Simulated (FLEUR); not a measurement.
## Energy of K along an even scaling of the cell

System: K (Im-3m, 1 atom in the cell).
Method: Kohn-Sham DFT of a periodic cell, PBE, all-electron, no spin polarisation (FLEUR MaX-R8.1 (later development tree)).

The 7 runs differ only in the geometry, by an even scaling of the cell at fixed fractional positions. The structure derives from a Materials Project entry.

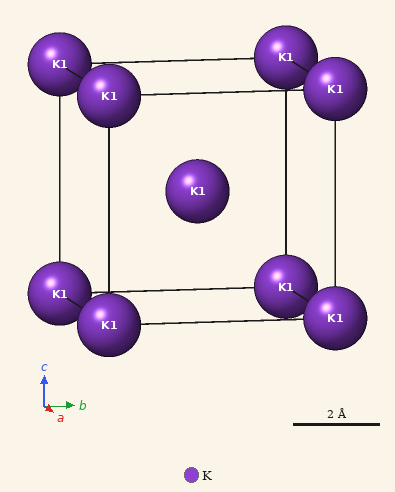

Figure 1. The structure of run 4 (ball-and-stick view of the cell 2 times as large as that of the calculation, set on its symmetry axes, seen slightly off an axis; atoms are numbered from 1 in the order of the input).

## Input of run 4
```
<?xml version="1.0" encoding="UTF-8" standalone="no"?>
<fleurInput fleurInputVersion="0.39">
   <comment>
      K                                                                                                   
   </comment>
   <calculationSetup>
      <cutoffs Kmax="4.1" Gmax="12.7" GmaxXC="12.7" numbands="0"/>
      <scfLoop itmax="60" minDistance="0.00001" maxIterBroyd="15" imix="Anderson" alpha="0.05" precondParam="0.0" spinf="2.0" sdNocoIR="T"/>
      <coreElectrons ctail="T" frcor="F" kcrel="0" coretail_lmax="0"/>
      <xcFunctional name="pbe" relativisticCorrections="F"/>
      <magnetism jspins="1"/>
      <soc l_soc="F" theta="0.0" phi="0.0" spav="F"/>
      <expertModes spex="0" secvar="F"/>
      <geometryOptimization l_f="T" forcealpha="1.0" forcemix="BFGS" epsdisp="0.0005" epsforce="0.0002"/>
      <ldaU l_linMix="F" mixParam="0.05" spinf="1.0"/>
   </calculationSetup>
   <cell>
      <bzIntegration valenceElectrons="9.0" mode="hist" fermiSmearingEnergy="0.00183747">
         <kPointListSelection listName="default-1"/>
         <!-- k-points included here -->
         <xi:include xmlns:xi="http://www.w3.org/2001/XInclude" href="kpts.xml"> </xi:include>
      </bzIntegration>
      <!-- symmetry operations included here -->
      <xi:include xmlns:xi="http://www.w3.org/2001/XInclude" href="sym.xml"> </xi:include>
      <bulkLattice scale="1.0">
         <bravaisMatrix>
            <row-1>   -5.0976468016452152     5.0976468016452152     5.0976468016452152</row-1>
            <row-2>    5.0976468016452152    -5.0976468016452152     5.0976468016452152</row-2>
            <row-3>    5.0976468016452152     5.0976468016452152    -5.0976468016452152</row-3>
         </bravaisMatrix>
      </bulkLattice>
   </cell>
   <atomSpecies>
      <species name="Potassium (K)" element="K" atomicNumber="19">
         <mtSphere radius="2.66" gridPoints="879" logIncrement="0.014"/>
         <atomicCutoffs lmax="11" lnonsphr="8"/>
         <electronConfig flipSpins="F">
            <coreConfig>(1s1/2) (2s1/2) (2p1/2) (2p3/2)</coreConfig>
            <valenceConfig>(3s1/2) (3p1/2) (3p3/2) (4s1/2)</valenceConfig>
            <stateOccupation state="(4s1/2)" spinUp="0.500000" spinDown="0.500000"/>
         </electronConfig>
         <energyParameters s="4" p="3" d="3" f="4"/>
         <lo type="SCLO" l="0" n="3" eDeriv="0"/>
         <lo type="HELO" l="1" n="4" eDeriv="0"/>
         <lo type="HELO" l="1" n="4" eDeriv="1"/>
         <lo type="SCLO" l="2" n="3" eDeriv="2"/>
         <lo type="SCLO" l="3" n="4" eDeriv="2"/>
      </species>
   </atomSpecies>
   <atomGroups>
      <atomGroup species="Potassium (K)">
         <relPos label="                   1">.0000000000 .0000000000 .0000000000</relPos>
         <force calculate="T" relaxXYZ="TTT"/>
      </atomGroup>
   </atomGroups>
   <output dos="F" band="F" slice="F">
      <checks vchk="F" cdinf="F"/>
      <bandDOS minEnergy="-.5*Htr" maxEnergy="0.5*Htr" sigma="0.015" storeEVData="T"/>
      <vacuumDOS vacdos="F" integ="F" star="F" nstars="0" locx1="0.0" locy1="0.0" locx2="0.0" locy2="0.0" nstm="0" tworkf="0.0"/>
      <unfoldingBand unfoldBand="F" supercellX="1" supercellY="1" supercellZ="1"/>
      <plotting iplot="0" polar="F">
         <plot TwoD="T" vec1="  1.0  0.0  0.0" vec2="  0.0  1.0  0.0" vec3="  0.0  0.0  1.0" zero="  0.0  0.0  0.0" file="plot"/>
      </plotting>
      <chargeDensitySlicing numkpt="0" minEigenval="0.0" maxEigenval="0.0" nnne="0" pallst="F"/>
      <specialOutput eonly="F"/>
      <moessbauerParams electricFieldGradient="T" isomerShift="T" coreHyperfine="T" valenceHyperfine="T"/>
      <magneticCircularDichroism mcd="F" energyLo="-10.0" energyUp="0.0"/>
   </output>
  <!-- We include the file relax.xml here to enable relaxations (see documentation) -->
  <xi:include xmlns:xi="http://www.w3.org/2001/XInclude" href="relax.xml"> <xi:fallback/> </xi:include>
</fleurInput>
```

Command:
```bash
inpgen -f crystal.txt -profile fastHighL; fleur_MPI
```

Lattice vectors (Å) and fractional positions of run 4:
```
  -2.697559    2.697559    2.697559
   2.697559   -2.697559    2.697559
   2.697559    2.697559   -2.697559
K   0.000000  0.000000  0.000000
```

Run 3 has the same physical settings and fractional positions; its lattice vectors (Å) are:
```
  -2.679454    2.679454    2.679454
   2.679454   -2.679454    2.679454
   2.679454    2.679454   -2.679454
```

## Results, with one run withheld

| run | volume per atom (Å³) | free energy per atom, from the lowest run given (meV) |
| --- | --- | --- |
| 1 | 73.807 | 0.00 |
| 2 | 75.378 | 0.44 |
| 3 | 76.948 | ? |
| 4 | 78.519 | 3.25 |
| 5 | 80.089 | 5.51 |
| 6 | 81.659 | 8.27 |
| 7 | 83.230 | 11.47 |

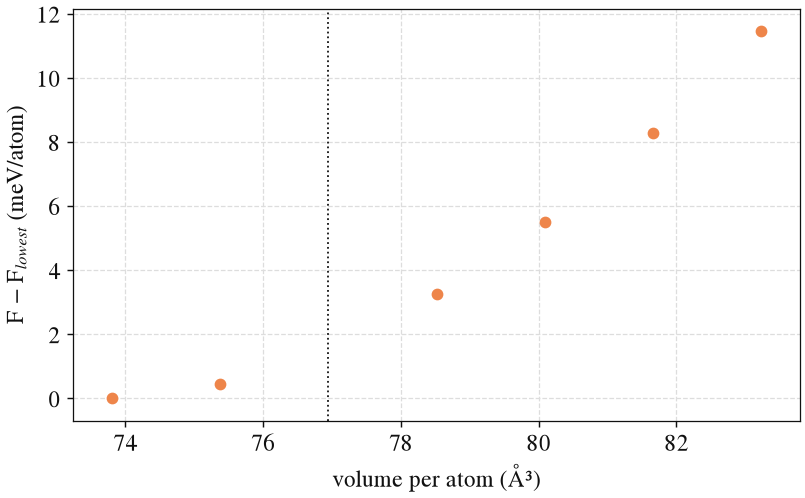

Figure 2. Free energy per atom of the runs given; the dotted line marks run 3.

What should run 3 give?

A cubic polynomial in V^(−2/3) (the Birch–Murnaghan form), fitted to the 6 runs given, misses them by under 0.01 meV per atom. With x = V^(−2/3) − 0.05447 Å⁻², it reads F = 3.4365 − 2818.6 x + 5.8122e+05 x² − 1.5378e+06 x³ (meV per atom). At run 3 it gives 1.54 meV per atom, and the run itself gives 1.54. The fit has no minimum inside this range.

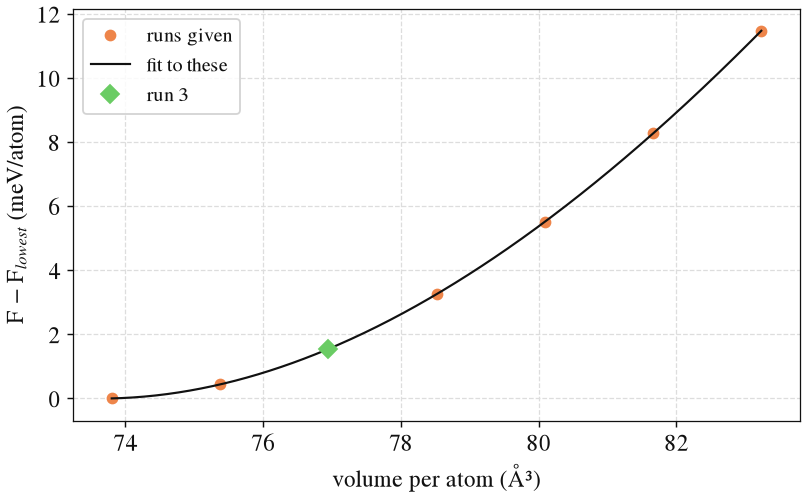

Figure 3. The fit and the withheld run.

## Output (run 3)
```
Welcome to FLEUR        (www.flapw.de)
      MaX-Release 8.1          (www.max-centre.eu)

 ========== k-point set info ==========
 Selected k-point list: default-1
 k-point list type: mesh
 7 x 7 x 7
 Number of k points: 20

 ------------Calculation Setup---------------------------
 Number of MPI-tasks      :            1
 Number of PE/node        :            1
 Number of OMP-threads    :            1
 Most efficient MPI parallelization for:
           1           2           4           5          10          20
 Additional eigenvalue parallelization possible
 Number of basis functions:          651
 Approximate size of matrices (H+S) per k-point:         0.006 GB
 --------------------------------------------------------

 Iteration:     1   Distance:       0.70313362 me/bohr^3

 Iteration:     2   Distance:       0.66470364 me/bohr^3

 Iteration:     3   Distance:       0.23111247 me/bohr^3

 Iteration:     4   Distance:       0.12951327 me/bohr^3

 Iteration:     5   Distance:       0.02991546 me/bohr^3

 Iteration:     6   Distance:       0.00918950 me/bohr^3

 Iteration:     7   Distance:       0.00346135 me/bohr^3

 Iteration:     8   Distance:       0.00041023 me/bohr^3

 Iteration:     9   Distance:       0.00024798 me/bohr^3

 Iteration:    10   Distance:       0.00002621 me/bohr^3

 Iteration:    11   Distance:       0.00000199 me/bohr^3

 ********************************************************************
 Run finished successfully
 Stop message:
   all done
 ********************************************************************
```

Wall-clock times: PBE equation of state (6 runs), 28 to 33 s each; PBE single point, 37 s. They ran on one thread of Arm Neoverse V1. The times give a sense of scale, and aren't a controlled comparison. The hosts were shared with other jobs, which can slow a run.
